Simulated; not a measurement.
# Cr on the Ga site in GaP: how the atoms around it move

Cr on the Ga site in GaP, a crystal with space group F4̄3m: neutral, in a supercell of 64 atoms whose total spin moment was set to 3 μB. The atoms were relaxed with r²SCAN.

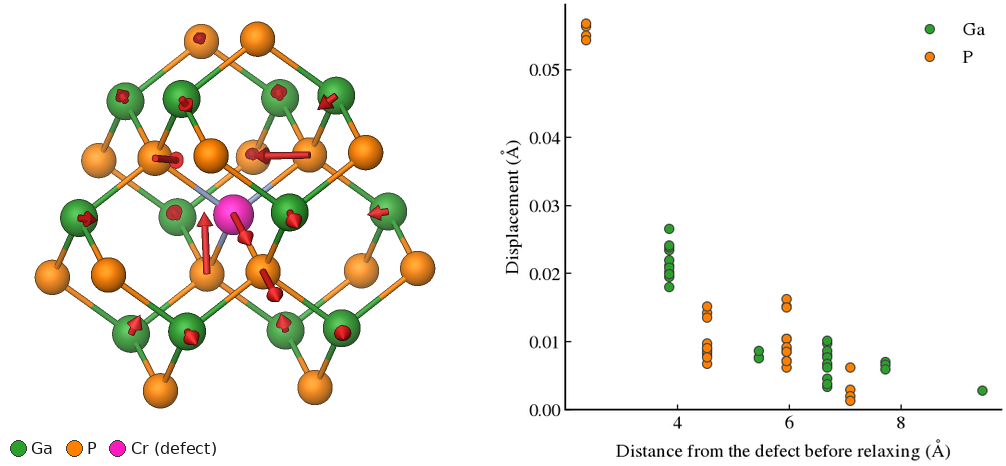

Left: the surroundings of the defect before relaxing, with arrows 26 times as long as the displacements. Right: how far each other atom moves.

The nearest neighbours of the Cr atom are four P. Their distance from it stays at 2.35 Å. The largest displacement of another atom is 0.06 Å; beyond 5.5 Å, half the shortest distance between a defect and its periodic image, no atom moves by more than 0.02 Å.

Measured cost: 12 s on 1 × NVIDIA GB200 (shared by up to 2 runs) with 32 threads of Arm Neoverse V2, shared host (relaxation of atoms, r2SCAN, spin-polarised, CrGa31P32, 64 atoms, k-mesh 1×1×1, cutoff 500 eV).
